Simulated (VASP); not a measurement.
# Nb3Sb: structure and properties in VASP, part 3 of 5

Aim: relax Nb3Sb, then compute properties on the relaxed cell. The start is a cell from a database of measured crystal structures.

VASP 6.6.1, plane waves and PAW; the level of theory is named at each step.

So far. Step 4 (Second relaxation): It ends with forces that vanish by symmetry and a pressure of 0.01 GPa. Step 5 (Density, ELF and potential (PBEsol + D3(BJ))): In this run the pressure is -0.01 GPa, small enough to go on. The relaxed cell has a = 5.171 Å (conventional setting).

### Step 6. Bands along the symmetry lines (PBEsol + D3(BJ))

Level of this step: PBEsol with D3(BJ); plane waves and PAW (Nb_sv, Sb) (VASP).

Levels along the symmetry lines show where the bands peak and cross; KPOINTS_OPT computes them in the converged potential.

Contents of INCAR:

```
SYSTEM = Nb3Sb
PREC = Accurate
ENCUT = 400
EDIFF = 1E-06
NELM = 100
ISMEAR = 1
SIGMA = 0.2
LREAL = .FALSE.
ALGO = Normal
GGA = PS
IVDW = 12
NBANDS = 66
LASPH = .TRUE.
LORBIT = 11
LWAVE = .FALSE.
LCHARG = .FALSE.
KPAR = 4
```

Contents of POSCAR:

```
Nb3Sb
1.0
    5.1714333228      0.0000000000      0.0000000000
    0.0000000000      5.1714333228      0.0000000000
    0.0000000000      0.0000000000      5.1714333228
Nb Sb
6 2
Direct
    0.2500000000      0.0000000000      0.5000000000
    0.5000000000      0.7500000000      0.0000000000
    0.7500000000      0.0000000000      0.5000000000
    0.5000000000      0.2500000000      0.0000000000
    0.0000000000      0.5000000000      0.7500000000
    0.0000000000      0.5000000000      0.2500000000
    0.0000000000      0.0000000000      0.0000000000
    0.5000000000      0.5000000000      0.5000000000
```

Contents of KPOINTS:

```
Automatic mesh
0
Gamma
5 5 5
0 0 0
```

Contents of KPOINTS_OPT:

```
Line mode
12
Line-mode
Reciprocal
  0.00000000   0.00000000   0.00000000 GAMMA
  0.00000000   0.50000000   0.00000000 X

  0.00000000   0.50000000   0.00000000 X
  0.50000000   0.50000000   0.00000000 M

  0.50000000   0.50000000   0.00000000 M
  0.00000000   0.00000000   0.00000000 GAMMA

  0.00000000   0.00000000   0.00000000 GAMMA
  0.50000000   0.50000000   0.50000000 R

  0.50000000   0.50000000   0.50000000 R
  0.00000000   0.50000000   0.00000000 X

  0.50000000   0.50000000   0.00000000 M
  0.50000000   0.50000000   0.50000000 R
```

PAW data sets: Nb_sv and Sb (PBE family, release 64).

Command:

```console
$ mpirun -np 4 vasp_std
```

The program printed:

```text
[... set-up lines as in an earlier step ...]
 entering main loop
       N       E                     dE             d eps       ncg     rms          rms(c)
DAV:   1     0.916222221752E+03    0.91622E+03   -0.39323E+04  1352   0.112E+03
DAV:   2    -0.246145156870E+01   -0.91868E+03   -0.88550E+03  1648   0.474E+02
DAV:   3    -0.741574407435E+02   -0.71696E+02   -0.69837E+02  2104   0.965E+01
DAV:   4    -0.797917091525E+02   -0.56343E+01   -0.55675E+01  2256   0.249E+01
DAV:   5    -0.801162809666E+02   -0.32457E+00   -0.32419E+00  2040   0.575E+00    0.211E+01
DAV:   6    -0.777301564664E+02    0.23861E+01   -0.43793E+00  1872   0.106E+01    0.799E+00
DAV:   7    -0.773725535763E+02    0.35760E+00   -0.16536E+00  2182   0.539E+00    0.249E+00
DAV:   8    -0.773615298962E+02    0.11024E-01   -0.12188E-01  1816   0.146E+00    0.795E-01
DAV:   9    -0.773618886935E+02   -0.35880E-03   -0.16211E-02  2044   0.643E-01    0.348E-01
DAV:  10    -0.773620076518E+02   -0.11896E-03   -0.25197E-03  1832   0.269E-01    0.732E-02
DAV:  11    -0.773620489529E+02   -0.41301E-04   -0.21609E-04  2280   0.864E-02    0.317E-02
DAV:  12    -0.773620428408E+02    0.61121E-05   -0.77847E-06  1936   0.111E-02    0.564E-03
DAV:  13    -0.773620426846E+02    0.15625E-06   -0.65613E-07   976   0.563E-03
   1 F= -.83663037E+02 E0= -.83666276E+02  d E =0.971735E-02
 Start KPOINTS_OPT (optional k-point list driver)
k-point batch [1-10\72]
       N       E                     dE             ncg
DAV:   1     0.246828592732E+04   -0.29113E+04     1360
DAV:   2    -0.695323381120E+04   -0.94215E+04     1650
DAV:   3    -0.769257722040E+04   -0.73934E+03     2112
DAV:   4    -0.775551340573E+04   -0.62936E+02     2264
DAV:   5    -0.775847025855E+04   -0.29569E+01     2056
DAV:   6    -0.775861623041E+04   -0.14597E+00     2248
DAV:   7    -0.775862485884E+04   -0.86284E-02     2064
DAV:   8    -0.775862554680E+04   -0.68797E-03     1968
DAV:   9    -0.775862559965E+04   -0.52848E-04     1616
DAV:  10    -0.775862560346E+04   -0.38090E-05     1448
DAV:  11    -0.775862560377E+04   -0.31341E-06     1048
[...]
k-point batch [71-72\72]
       N       E                     dE             ncg
DAV:   1     0.180213271212E+05   -0.40488E+04      264
DAV:   2     0.161231790077E+05   -0.18981E+04      338
DAV:   3     0.159856315401E+05   -0.13755E+03      390
DAV:   4     0.159666230359E+05   -0.19009E+02      432
DAV:   5     0.159660251403E+05   -0.59790E+00      400
DAV:   6     0.159659990774E+05   -0.26063E-01      432
DAV:   7     0.159659972623E+05   -0.18151E-02      424
DAV:   8     0.159659970923E+05   -0.16996E-03      392
DAV:   9     0.159659970754E+05   -0.16893E-04      296
DAV:  10     0.159659970736E+05   -0.18591E-05      200
DAV:  11     0.159659970733E+05   -0.23879E-06      224
```

Elapsed: 47 s, on 4 MPI ranks of Intel Xeon 6975P-C (Granite Rapids), shared host; peak memory 1.1 GiB; 3 min of CPU time.

OUTCAR, selected parts (step 6):

```text
   k-points           NKPTS =     10   k-points in BZ     NKDIM =     10   number of bands    NBANDS=     66

   NELECT =      88.0000    total number of electrons

 E-fermi :  12.5758

 k-point     1 :       0.0000    0.0000    0.0000
  band No.  band energies     occupation
    ...
     40      11.6438      2.00000
     41      11.6438      2.00000
     42      11.6438      2.00000
     43      12.3304      2.07091
     44      12.3304      2.07091
     45      13.8220     -0.00000
     46      14.9532     -0.00000
     47      14.9532     -0.00000
     48      14.9532     -0.00000
     49      16.0174     -0.00000
    ...

 Edisp (eV)   -6.30099

  Total       0.00568     0.00568     0.00568    -0.00000     0.00000     0.00000
  in kB       0.06580     0.06580     0.06580    -0.00000     0.00000     0.00000
  external pressure =        0.07 kB  Pullay stress =        0.00 kB

 POSITION                                       TOTAL-FORCE (eV/Angst)
 -----------------------------------------------------------------------------------
      1.29286      0.00000      2.58572         0.000000      0.000000      0.000000
      2.58572      3.87857      0.00000        -0.000000      0.000000      0.000000
      3.87857      0.00000      2.58572        -0.000000     -0.000000     -0.000000
      2.58572      1.29286      0.00000        -0.000000     -0.000000     -0.000000
      0.00000      2.58572      3.87857         0.000000     -0.000000      0.000000
      0.00000      2.58572      1.29286        -0.000000      0.000000      0.000000
      0.00000      0.00000      0.00000         0.000000     -0.000000      0.000000
      2.58572      2.58572      2.58572         0.000000     -0.000000      0.000000
 -----------------------------------------------------------------------------------
    total drift:                                0.000000      0.000000     -0.000000

  FREE ENERGIE OF THE ION-ELECTRON SYSTEM (eV)
  ---------------------------------------------------
  free  energy   TOTEN  =       -83.6630373372 eV

  energy  without entropy=      -83.6727546870  energy(sigma->0) =      -83.66627645

[... 9 parts as in an earlier step ...]

[... 7 further parts left out ...]
```

Spin-orbit coupling is off here; with elements this heavy it splits and shifts levels by tenths of an eV or more.

This step gave:

```
bands    : 66
pressure : 0.00658 GPa
```

Electronic bands along the path, in eV, zero at the Fermi level; # counts the bands kept:

```csv
point,#15,#16,#17,#18,#19,#20,#21,#22
Γ,-0.93,-0.93,-0.25,-0.25,1.25,2.38,2.38,2.38
X,-1.23,-1.23,-0.60,-0.60,1.46,1.46,2.09,2.09
M,-0.25,-0.08,-0.08,0.24,0.45,0.45,0.45,0.50
Γ,-0.93,-0.93,-0.25,-0.25,1.25,2.38,2.38,2.38
R,-0.36,-0.36,-0.10,-0.10,-0.10,-0.10,-0.10,-0.10
X,-1.23,-1.23,-0.60,-0.60,1.46,1.46,2.09,2.09
jump to M,-0.25,-0.08,-0.08,0.24,0.45,0.45,0.45,0.50
R,-0.36,-0.36,-0.10,-0.10,-0.10,-0.10,-0.10,-0.10
```

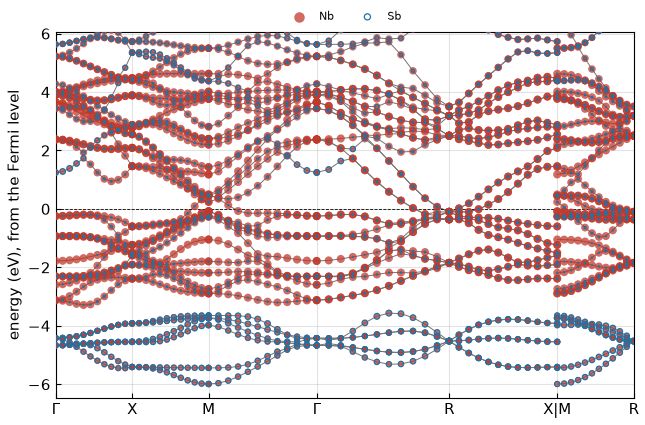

Electronic bands along the path; dots are coloured as in the legend, and their area grows with the weight.

There is no gap at this level.

### Step 7. Density of states (PBEsol + D3(BJ))

A density of states needs more k-points than a total energy; ISMEAR = -5 takes tetrahedra, and LORBIT projects the states on the PAW spheres. The mesh is finer than in the run before.

Edit INCAR of step 6 so:

```diff
@@ -5,3 +5,3 @@
 NELM = 100
-ISMEAR = 1
+ISMEAR = -5
 SIGMA = 0.2
@@ -17 +17,2 @@
 KPAR = 4
+NEDOS = 2001
```

POSCAR is that of step 6.

Contents of KPOINTS:

```
Automatic mesh
0
Gamma
7 7 7
0 0 0
```

Command:

```console
$ mpirun -np 4 vasp_std
```

The program printed:

```text
[... set-up lines as in an earlier step ...]
 entering main loop
       N       E                     dE             d eps       ncg     rms          rms(c)
DAV:   1     0.925476081280E+03    0.92548E+03   -0.39483E+04  2688   0.112E+03
DAV:   2    -0.829116600640E+00   -0.92631E+03   -0.89308E+03  3244   0.477E+02
DAV:   3    -0.744409061361E+02   -0.73612E+02   -0.71588E+02  4272   0.969E+01
DAV:   4    -0.797618840403E+02   -0.53210E+01   -0.52541E+01  4416   0.245E+01
DAV:   5    -0.801384595759E+02   -0.37658E+00   -0.37600E+00  4136   0.621E+00    0.211E+01
DAV:   6    -0.777509794302E+02    0.23875E+01   -0.44563E+00  3760   0.106E+01    0.797E+00
DAV:   7    -0.773963866882E+02    0.35459E+00   -0.16387E+00  4326   0.535E+00    0.251E+00
DAV:   8    -0.773862625408E+02    0.10124E-01   -0.12800E-01  3622   0.146E+00    0.765E-01
DAV:   9    -0.773865060325E+02   -0.24349E-03   -0.16634E-02  4044   0.651E-01    0.351E-01
DAV:  10    -0.773866507931E+02   -0.14476E-03   -0.30124E-03  3580   0.294E-01    0.535E-02
DAV:  11    -0.773866706436E+02   -0.19850E-04   -0.24110E-04  4296   0.908E-02    0.319E-02
DAV:  12    -0.773866660666E+02    0.45769E-05   -0.14512E-05  3920   0.153E-02    0.490E-03
DAV:  13    -0.773866657129E+02    0.35374E-06   -0.85155E-07  2056   0.556E-03
   1 F= -.83687660E+02 E0= -.83687660E+02  d E =0.000000E+00
 -----------------------------------------------------------------------------
|                                                                             |
|           W    W    AA    RRRRR   N    N  II  N    N   GGGG   !!!           |
|           W    W   A  A   R    R  NN   N  II  NN   N  G    G  !!!           |
|           W    W  A    A  R    R  N N  N  II  N N  N  G       !!!           |
|           W WW W  AAAAAA  RRRRR   N  N N  II  N  N N  G  GGG   !            |
|           WW  WW  A    A  R   R   N   NN  II  N   NN  G    G                |
|           W    W  A    A  R    R  N    N  II  N    N   GGGG   !!!           |
|                                                                             |
|     Tetrahedron method does not include variations of the Fermi             |
|     occupations, so forces and stress will be inaccurate. We suggest        |
|     using a different smearing scheme ISMEAR = 1 or 2 for metals in         |
|     relaxations.                                                            |
|                                                                             |
 -----------------------------------------------------------------------------
```

It took 15 s on 4 MPI ranks; peak memory 1 GiB.

From OUTCAR (step 7):

```text
   k-points           NKPTS =     20   k-points in BZ     NKDIM =     20   number of bands    NBANDS=     66

   NELECT =      88.0000    total number of electrons

 E-fermi :  12.5339

 k-point     1 :       0.0000    0.0000    0.0000
  band No.  band energies     occupation
    ...
     40      11.6459      2.00000
     41      11.6459      2.00000
     42      11.6459      2.00000
     43      12.3278      2.00000
     44      12.3278      2.00000
     45      13.8229      0.00000
     46      14.9519      0.00000
     47      14.9519      0.00000
     48      14.9519      0.00000
     49      16.0161      0.00000
    ...

 Edisp (eV)   -6.30099

  Total      -0.14728    -0.14728    -0.14728     0.00000     0.00000    -0.00000
  in kB      -1.70621    -1.70621    -1.70621     0.00000     0.00000    -0.00000
  external pressure =       -1.71 kB  Pullay stress =        0.00 kB

 POSITION                                       TOTAL-FORCE (eV/Angst)
 -----------------------------------------------------------------------------------
      1.29286      0.00000      2.58572         0.000000     -0.000000      0.000000
      2.58572      3.87857      0.00000         0.000000      0.000000     -0.000000
      3.87857      0.00000      2.58572        -0.000000      0.000000     -0.000000
      2.58572      1.29286      0.00000        -0.000000     -0.000000      0.000000
      0.00000      2.58572      3.87857        -0.000000      0.000000      0.000000
      0.00000      2.58572      1.29286         0.000000     -0.000000     -0.000000
      0.00000      0.00000      0.00000        -0.000000      0.000000      0.000000
      2.58572      2.58572      2.58572        -0.000000      0.000000      0.000000
 -----------------------------------------------------------------------------------
    total drift:                                0.000000      0.000000     -0.000000

  FREE ENERGIE OF THE ION-ELECTRON SYSTEM (eV)
  ---------------------------------------------------
  free  energy   TOTEN  =       -83.6876603655 eV

  energy  without entropy=      -83.6876603655  energy(sigma->0) =      -83.68766037

[... 7 parts as in an earlier step ...]

[... 9 further parts left out ...]
```

With tetrahedra the forces and stress of a metal are not exact derivatives of the energy.

This step gave:

```yaml
irreducible_k_points: 20
free_energy_toten: -83.6877 eV
fermi_energy: 12.53 eV
pressure: -0.1706 GPa
dos_at_the_fermi_level: 2.070 states/eV/cell
```

The density of states has structure finer than the step of the table below, so its rows give means over 1 eV, whole bins alone (the curve runs from -12.0 to 2.42 eV). Peaks (eV: height): total -10.3: 16.1, -2.1: 13.9, -0.9: 15.4, -0.3: 13.7; Nb d -2.1: 7.99, -0.9: 8.13, -0.3: 7.61, 2.3: 5.97; Sb p -4.5: 1.94, -4.2: 1.99, -3.9: 2.12, -3.6: 2.02; Nb p -10.3: 0.421, -2.1: 0.394, -0.9: 0.516, -0.3: 0.553; Nb s -10.3: 0.157, -5.3: 1.26, -4.5: 0.438, -2.4: 0.357.

States under -12.0 eV and over 2.4 eV are left out. Density of states against energy, zero at the Fermi level; means over each step; values in states/eV/cell:

```csv
energy (eV),total,Nb d,Sb p,Nb p,Nb s,Sb s
-11,1.07,0.0223,0.00116,0.0196,0.0502,0.514
-10,2.93,0.139,8.2e-4,0.0832,0.0350,1.53
-9,0,0,0,0,0,0
-8,0,0,0,0,0,0
-7,0,0,0,0,0,0
-6,0.530,0.0641,0.0921,0.00928,0.0599,0.00409
-5,4.43,0.662,0.806,0.115,0.423,0.0235
-4,7.04,1.74,1.54,0.224,0.149,0.00223
-3,2.18,1.10,0.0458,0.0418,0.112,0.00216
-2,9.05,4.98,0.157,0.263,0.204,0.0132
-1,8.12,4.44,0.134,0.259,0.0983,0.0185
0,5.87,3.46,0.0798,0.203,0.0460,0.0118
1,3.96,2.57,0.0785,0.0959,0.0221,0.0114
```

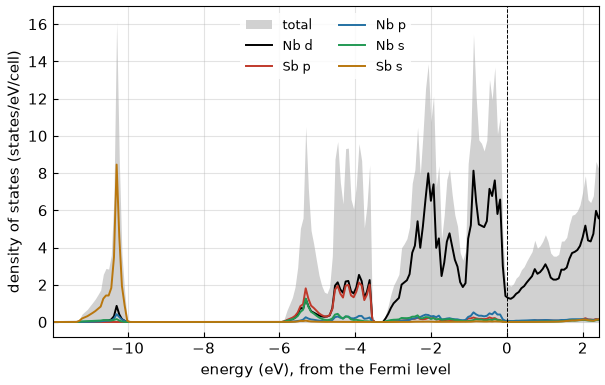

Density of states against energy.

The finer mesh and the other smearing move the Fermi level by -0.04 eV from the 5×5×5 run, a small shift, which tests the Fermi level alone. Of the states within 0.3 eV of the Fermi level, the largest shares in the PAW spheres are Nb d 61 %. The rest lies in smaller channels or between the spheres.

(Part 3 of 5 ends here.)

[Lines on the potential files, build, host, timing and source positions are cut from VASP's logs without a mark.]

[Logs are printed without paths, hosts, clocks, repeated set-up lines and the standing remarks that a program may print on its own settings, such as how far it seeks lower states.]

[Hosts, paths, dates, database ids (printed as entryN), source tags and the programs' standing remarks are cut or masked in the printed files.]

[A measured line is paired with the nearest computed mode of its activity, which favours agreement.]

[In band tables of VASP the shares of atoms and orbitals are scaled to a sum of 1 inside the atoms' spheres.]
